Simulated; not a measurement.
# Molecular dynamics of C2H7BFNSi (part 1 of 3)

The run: molecular dynamics of C2H7BFNSi. Method and program: RKS r2SCAN-rvv10/def2-SVP.

The geometry comes from this level: PBE0-D4/def2-TZVP. Figures and captions count atoms from 1; the log counts them from 0 in places.

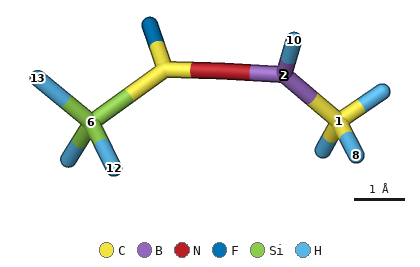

**Figure 1.** The structure as given in the input (stick view, seen at a tilt; atoms are numbered from 1 in the order of the input).

**Input file**
```yaml
crystal:
  periodic: [false, false, false]
  atoms:
    - {symbol: C, position_ang: [-1.682254, 1.214619, -1.353553]}
    - {symbol: B, position_ang: [-0.862844, 1.278856, -0.018557]}
    - {symbol: N, position_ang: [-0.286988, 0.164377, 0.538806]}
    - {symbol: C, position_ang: [0.268561, -0.820464, 1.014273]}
    - {symbol: F, position_ang: [-0.395910, -1.602455, 1.912743]}
    - {symbol: Si, position_ang: [2.021943, -1.451418, 0.665025]}
    - {symbol: H, position_ang: [-2.698919, 1.582889, -1.179402]}
    - {symbol: H, position_ang: [-1.243305, 1.894417, -2.091545]}
    - {symbol: H, position_ang: [-1.744990, 0.217053, -1.790666]}
    - {symbol: H, position_ang: [-0.702717, 2.311594, 0.572458]}
    - {symbol: H, position_ang: [1.928284, -2.829523, 0.125404]}
    - {symbol: H, position_ang: [2.637558, -0.532635, -0.318296]}
    - {symbol: H, position_ang: [2.781983, -1.462109, 1.938210]}
basis:
  gaussian: {orbitals: def2-SVP}
hamiltonian: {xc: {name: r2SCAN}, dispersion: rvv10}
md: {timestep: 0.5 fs, n_steps: 30, ensemble: nvt_nose_hoover, temperature: 1000, initial_velocities: maxwell_boltzmann, seed: 408}
```

Run as:
```bash
dft run in.yaml --threads 4 --pin off --events-out ev --progress --plain --max-ram 10444MiB
```

**Log**
```
Functional definition: r2SCAN+rVV10
  name "r2SCAN+rVV10"
  cite "Furness, Kaplan, Ning, Perdew & Sun, J. Phys. Chem. Lett. 11, 8208 (2020) doi:10.1021/acs.jpclett.0c02405"
  cite "Furness, Kaplan, Ning, Perdew & Sun, J. Phys. Chem. Lett. 11, 9248 (2020) doi:10.1021/acs.jpclett.0c03077"
  cite "Vydrov & Van Voorhis, J. Chem. Phys. 133, 244103 (2010) doi:10.1063/1.3521275"
  cite "Sabatini, Gorni & de Gironcoli, Phys. Rev. B 87, 041108(R) (2013) doi:10.1103/PhysRevB.87.041108"
  cite "Ning et al., Phys. Rev. B 106, 075422 (2022) doi:10.1103/PhysRevB.106.075422"
  parent "r2scan"
  parameter k0 = 0.174
  parameter k1 = 0.065
  parameter a1 = 4.9479
  exchange = r2scan_x(k0 = k0, k1 = k1, a1 = a1)
  correlation = r2scan_c + rvv10(11.95, 0.0093)
1392 factors; their error is unknown
mean field evaluation 1: about -14925.3133 eV, gradient 6.3e1 eV
mean field evaluation 2: about -14905.6235 eV, gradient 1.1e2 eV
mean field evaluation 4: about -14934.5862 eV, gradient 7.3e0 eV
mean field evaluation 8: about -14934.7052 eV, gradient 1.4e-1 eV
mean field evaluation 16: about -14934.6266 eV, gradient 1.6e-4 eV
mean field -14934.62655971 eV, -548.8374030160 hartree, gradient 5.1e-5 eV, S^2 0.000000; 0 other end points of the search recorded, 0 dependent functions left out
the calculation of the forces begins
reference -14934.62657140 eV, -548.8374034454 hartree; 27, 27 occupied and 96, 96 virtual orbitals, 1392 factors
md step     0: t =     0.00 fs  T =  1000.0 K  F+E_penalty+E_count = -14934.62655971 eV  E_kin = 1.421860 eV  conserved = -14933.20469972 eV  (28 SCF iters)
these checks for a lower state are left out or cut short: starts, cluster_reference, orbital_swaps, neighbouring_geometries, increment
1392 factors; their error is unknown
mean field -14934.60318316 eV, -548.8365439433 hartree, gradient 1.1e-5 eV, S^2 0.000000; 0 other end points of the search recorded, 0 dependent functions left out
the calculation of the forces begins
reference -14934.60319484 eV, -548.8365443727 hartree; 27, 27 occupied and 96, 96 virtual orbitals, 1392 factors
md step     1: t =     0.50 fs  T =   983.7 K  F+E_penalty+E_count = -14934.60318316 eV  E_kin = 1.398738 eV  conserved = -14933.20444509 eV  (31 SCF iters)
[... from here on the SCF iterations and repeated set-up lines of each step are left out, up to the last step ...]
md step     2: t =     1.00 fs  T =   933.4 K  F+E_penalty+E_count = -14934.53077559 eV  E_kin = 1.327147 eV  conserved = -14933.20363005 eV  (31 SCF iters)
md step     3: t =     1.50 fs  T =   857.7 K  F+E_penalty+E_count = -14934.42202182 eV  E_kin = 1.219550 eV  conserved = -14933.20247903 eV  (32 SCF iters)
md step     4: t =     2.00 fs  T =   769.0 K  F+E_penalty+E_count = -14934.29471520 eV  E_kin = 1.093399 eV  conserved = -14933.20133735 eV  (32 SCF iters)
md step     5: t =     2.50 fs  T =   679.5 K  F+E_penalty+E_count = -14934.16657190 eV  E_kin = 0.966112 eV  conserved = -14933.20050499 eV  (31 SCF iters)
md step     6: t =     3.00 fs  T =   598.3 K  F+E_penalty+E_count = -14934.05068400 eV  E_kin = 0.850658 eV  conserved = -14933.20010617 eV  (32 SCF iters)
md step     7: t =     3.50 fs  T =   530.0 K  F+E_penalty+E_count = -14933.95353111 eV  E_kin = 0.753581 eV  conserved = -14933.20007782 eV  (33 SCF iters)
md step     8: t =     4.00 fs  T =   475.2 K  F+E_penalty+E_count = -14933.87580173 eV  E_kin = 0.675734 eV  conserved = -14933.20025462 eV  (32 SCF iters)
md step     9: t =     4.50 fs  T =   432.3 K  F+E_penalty+E_count = -14933.81482552 eV  E_kin = 0.614612 eV  conserved = -14933.20047008 eV  (33 SCF iters)
md step    10: t =     5.00 fs  T =   398.6 K  F+E_penalty+E_count = -14933.76710126 eV  E_kin = 0.566817 eV  conserved = -14933.20062168 eV  (32 SCF iters)
md step    11: t =     5.50 fs  T =   372.5 K  F+E_penalty+E_count = -14933.72993494 eV  E_kin = 0.529683 eV  conserved = -14933.20068118 eV  (33 SCF iters)
md step    12: t =     6.00 fs  T =   353.0 K  F+E_penalty+E_count = -14933.70199542 eV  E_kin = 0.501862 eV  conserved = -14933.20066552 eV  (33 SCF iters)
md step    13: t =     6.50 fs  T =   339.8 K  F+E_penalty+E_count = -14933.68314392 eV  E_kin = 0.483178 eV  conserved = -14933.20061146 eV  (32 SCF iters)
md step    14: t =     7.00 fs  T =   333.5 K  F+E_penalty+E_count = -14933.67392894 eV  E_kin = 0.474145 eV  conserved = -14933.20055572 eV  (33 SCF iters)
md step    15: t =     7.50 fs  T =   334.4 K  F+E_penalty+E_count = -14933.67503947 eV  E_kin = 0.475424 eV  conserved = -14933.20052875 eV  (32 SCF iters)
md step    16: t =     8.00 fs  T =   342.7 K  F+E_penalty+E_count = -14933.68681807 eV  E_kin = 0.487331 eV  conserved = -14933.20055911 eV  (32 SCF iters)
md step    17: t =     8.50 fs  T =   358.3 K  F+E_penalty+E_count = -14933.70880292 eV  E_kin = 0.509390 eV  conserved = -14933.20066657 eV  (31 SCF iters)
md step    18: t =     9.00 fs  T =   379.8 K  F+E_penalty+E_count = -14933.73941149 eV  E_kin = 0.540030 eV  conserved = -14933.20084289 eV  (33 SCF iters)
md step    19: t =     9.50 fs  T =   405.6 K  F+E_penalty+E_count = -14933.77606370 eV  E_kin = 0.576730 eV  conserved = -14933.20103421 eV  (32 SCF iters)
md step    20: t =    10.00 fs  T =   433.8 K  F+E_penalty+E_count = -14933.81595370 eV  E_kin = 0.616770 eV  conserved = -14933.20115723 eV  (32 SCF iters)
md step    21: t =    10.50 fs  T =   463.1 K  F+E_penalty+E_count = -14933.85725682 eV  E_kin = 0.658398 eV  conserved = -14933.20114197 eV  (33 SCF iters)
md step    22: t =    11.00 fs  T =   493.6 K  F+E_penalty+E_count = -14933.90011965 eV  E_kin = 0.701762 eV  conserved = -14933.20099023 eV  (32 SCF iters)
md step    23: t =    11.50 fs  T =   526.6 K  F+E_penalty+E_count = -14933.94657997 eV  E_kin = 0.748794 eV  conserved = -14933.20080885 eV  (32 SCF iters)
md step    24: t =    12.00 fs  T =   563.8 K  F+E_penalty+E_count = -14933.99899373 eV  E_kin = 0.801681 eV  conserved = -14933.20077141 eV  (31 SCF iters)
md step    25: t =    12.50 fs  T =   605.2 K  F+E_penalty+E_count = -14934.05755241 eV  E_kin = 0.860482 eV  conserved = -14933.20101573 eV  (31 SCF iters)
md step    26: t =    13.00 fs  T =   647.9 K  F+E_penalty+E_count = -14934.11834548 eV  E_kin = 0.921281 eV  conserved = -14933.20154774 eV  (33 SCF iters)
md step    27: t =    13.50 fs  T =   686.6 K  F+E_penalty+E_count = -14934.17333551 eV  E_kin = 0.976187 eV  conserved = -14933.20222304 eV  (32 SCF iters)
md step    28: t =    14.00 fs  T =   714.1 K  F+E_penalty+E_count = -14934.21249505 eV  E_kin = 1.015383 eV  conserved = -14933.20282268 eV  (33 SCF iters)
md step    29: t =    14.50 fs  T =   724.6 K  F+E_penalty+E_count = -14934.22703704 eV  E_kin = 1.030256 eV  conserved = -14933.20316002 eV  (33 SCF iters)
these checks for a lower state are left out or cut short: starts, cluster_reference, orbital_swaps, neighbouring_geometries, increment
1392 factors; their error is unknown
mean field -14934.21220902 eV, -548.8221759090 hartree, gradient 1.2e-5 eV, S^2 0.000000; 0 other end points of the search recorded, 0 dependent functions left out
the calculation of the forces begins
reference -14934.21222073 eV, -548.8221763391 hartree; 27, 27 occupied and 96, 96 virtual orbitals, 1392 factors
1392 factors; their error is unknown
mean field evaluation 256: about -14934.2741 eV, gradient 2.9e0 eV
mean field -14934.21220902 eV, -548.8221759090 hartree, gradient 1.6e-5 eV, S^2 0.000000; 1 other end points of the search recorded, 0 dependent functions left out
the calculation of the forces begins
reference -14934.21222073 eV, -548.8221763391 hartree; 27, 27 occupied and 96, 96 virtual orbitals, 1392 factors
md step    30: t =    15.00 fs  T =   714.6 K  F+E_penalty+E_count = -14934.21220902 eV  E_kin = 1.016128 eV  conserved = -14933.20314385 eV  (31 SCF iters)
```

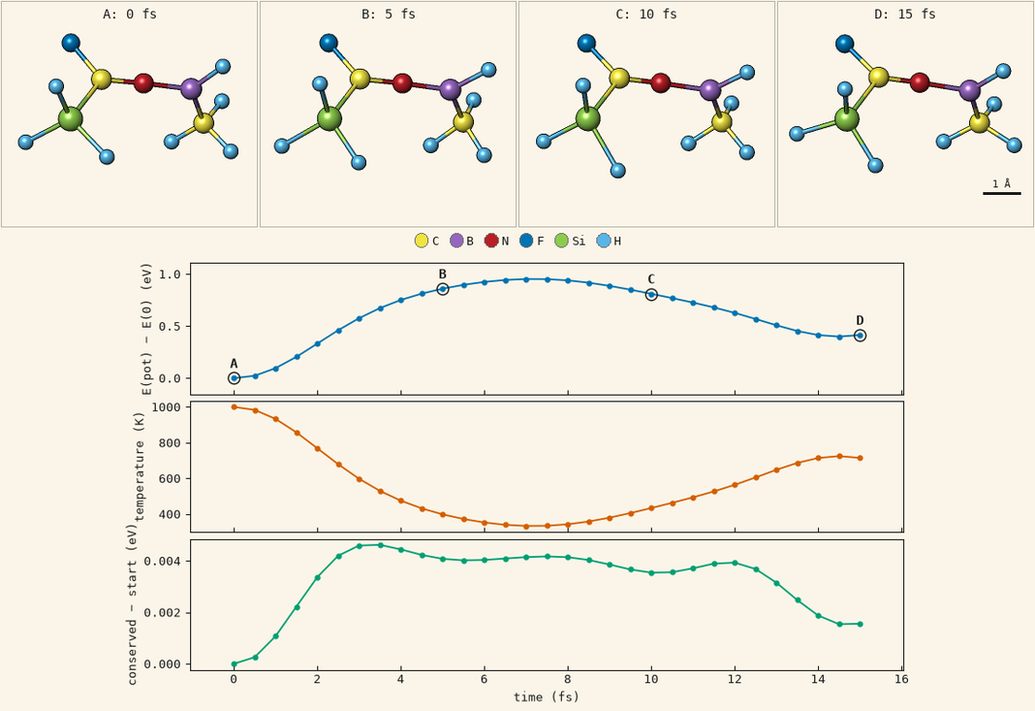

**Figure 2.** Frames of the molecular dynamics (ball-and-stick, seen at a tilt) above the curves, on which the letters mark them. The trajectory kept here has 31 frames over 15 fs. The temperature starts at 1000 K, ranges from 333 to 1000 K and averages 525 K over the second half. The potential energy ends 0.414 eV above its first value. The conserved quantity stays within 0.0046 eV. After an unweighted best fit of the last frame on the first, the root-mean-square displacement is 0.21 Å, and H12 has moved furthest (0.34 Å).

```
Total energy: -14934.21222073 eV, -548.8221763391 hartree
Atom 0 at    -1.683143     1.204826    -1.351515 Å, force    -0.865931     0.665481    -0.176852 eV/Å
Atom 1 at    -0.810707     1.350177    -0.053604 Å, force    -0.117766    -0.780692     0.937458 eV/Å
Atom 2 at    -0.302976     0.161849     0.551929 Å, force    -1.023011     2.601160    -0.594122 eV/Å
Atom 3 at     0.276279    -0.776368     1.077205 Å, force     0.322447    -1.797253    -0.298299 eV/Å
Atom 4 at    -0.395326    -1.672974     1.894167 Å, force     0.137887     0.566488     0.116758 eV/Å
Atom 5 at     2.009806    -1.446617     0.662346 Å, force    -0.152009    -0.130848     0.215931 eV/Å
Atom 6 at    -2.797860     1.433254    -1.295591 Å, force     0.870788    -0.650446     0.777281 eV/Å
Atom 7 at    -1.481351     2.068284    -2.036373 Å, force     0.688624    -0.917457    -0.246294 eV/Å
Atom 8 at    -1.539391     0.157869    -1.701551 Å, force    -0.200072     0.696648    -0.678776 eV/Å
Atom 9 at    -0.571998     2.433757     0.482149 Å, force    -0.029605    -0.470671    -0.075708 eV/Å
Atom 10 at     1.946682    -2.909103     0.393126 Å, force    -0.046278    -0.071996     0.217545 eV/Å
Atom 11 at     2.469392    -0.827795    -0.590618 Å, force     0.178884     0.368961    -0.153439 eV/Å
Atom 12 at     2.841252    -1.117714     1.849093 Å, force     0.236040    -0.079375    -0.041483 eV/Å
Dipole moment:     0.236830    -0.004565    -0.198066 e Å
```

**Trajectory as extended XYZ (Å, eV, eV/Å), 31 frames, from step=0 to step=30**
```
13
Properties=species:S:1:pos:R:3:forces:R:3 step=0 time_fs=0.0 energy=-14934.62656 temperature=1000.0
C    -1.6823    1.2146   -1.3536    0.0762  -0.0129   0.1108
B    -0.8628    1.2789   -0.0186   -0.0746  -0.0760  -0.1098
N    -0.2870    0.1644    0.5388   -0.3041   0.6497  -0.3382
C     0.2686   -0.8205    1.0143    0.3381  -0.6274   0.3112
F    -0.3959   -1.6025    1.9127   -0.0297  -0.1893   0.1536
Si    2.0219   -1.4514    0.6650   -0.0321   0.0008   0.0153
H    -2.6989    1.5829   -1.1794   -0.2675   0.1127   0.0500
H    -1.2433    1.8944   -2.0915    0.1124   0.1967  -0.1917
H    -1.7450    0.2171   -1.7907   -0.0150  -0.2877  -0.1199
H    -0.7027    2.3116    0.5725    0.0318   0.3028   0.1456
H     1.9283   -2.8295    0.1254    0.0021  -0.1331  -0.0455
H     2.6376   -0.5326   -0.3183    0.0849   0.0755  -0.0981
H     2.7820   -1.4621    1.9382    0.0775  -0.0117   0.1168
13
Properties=species:S:1:pos:R:3:forces:R:3 step=1 time_fs=0.5 energy=-14934.60318 temperature=983.7
C    -1.6844    1.2188   -1.3524   -0.2243  -0.5696   0.3714
B    -0.8578    1.2803   -0.0188   -0.2439   0.0855  -0.1559
N    -0.2896    0.1643    0.5376   -0.0439   0.3897  -0.1196
C     0.2741   -0.8194    1.0174   -0.0358  -0.4268   0.2126
F    -0.3969   -1.6054    1.9124    0.0612  -0.1096   0.0886
Si    2.0211   -1.4498    0.6652   -0.1293  -0.6542   0.2291
H    -2.7187    1.5585   -1.1755    0.0470   0.1471  -0.0529
H    -1.2294    1.8679   -2.0869    0.1798   0.6653  -0.4993
H    -1.7302    0.2213   -1.8004   -0.0369  -0.2590   0.0035
H    -0.7128    2.3299    0.5561    0.0830   0.1523   0.1566
H     1.9325   -2.8452    0.1105    0.0023   0.1891   0.1557
H     2.6202   -0.5680   -0.3250    0.2976   0.4216  -0.3921
H     2.7795   -1.4464    1.9462    0.0433  -0.0314   0.0023
13
Properties=species:S:1:pos:R:3:forces:R:3 step=2 time_fs=1.0 energy=-14934.53078 temperature=933.4
C    -1.6866    1.2229   -1.3512   -0.5224  -1.0952   0.5909
B    -0.8527    1.2817   -0.0190   -0.4088   0.2656  -0.1939
N    -0.2923    0.1642    0.5364    0.2184   0.1257   0.0999
C     0.2796   -0.8185    1.0205   -0.4141  -0.2227   0.1106
F    -0.3978   -1.6085    1.9121    0.1515  -0.0308   0.0257
Si    2.0203   -1.4483    0.6654   -0.2193  -1.2594   0.4746
H    -2.7384    1.5345   -1.1717    0.3718   0.1868  -0.1574
H    -1.2151    1.8430   -2.0834    0.2396   1.0808  -0.7738
H    -1.7155    0.2250   -1.8100   -0.0658  -0.2130   0.1366
H    -0.7227    2.3486    0.5402    0.1327  -0.0136   0.1604
H     1.9367   -2.8605    0.0960   -0.0023   0.4689   0.3415
H     2.6036   -0.6023   -0.3326    0.5082   0.7581  -0.7021
H     2.7772   -1.4308    1.9543    0.0107  -0.0512  -0.1131
```

The run behind this (13 atoms in its input) took 1.9 min of wall time on 4 threads of Arm Neoverse V2. The host was shared, and the program was a development build.
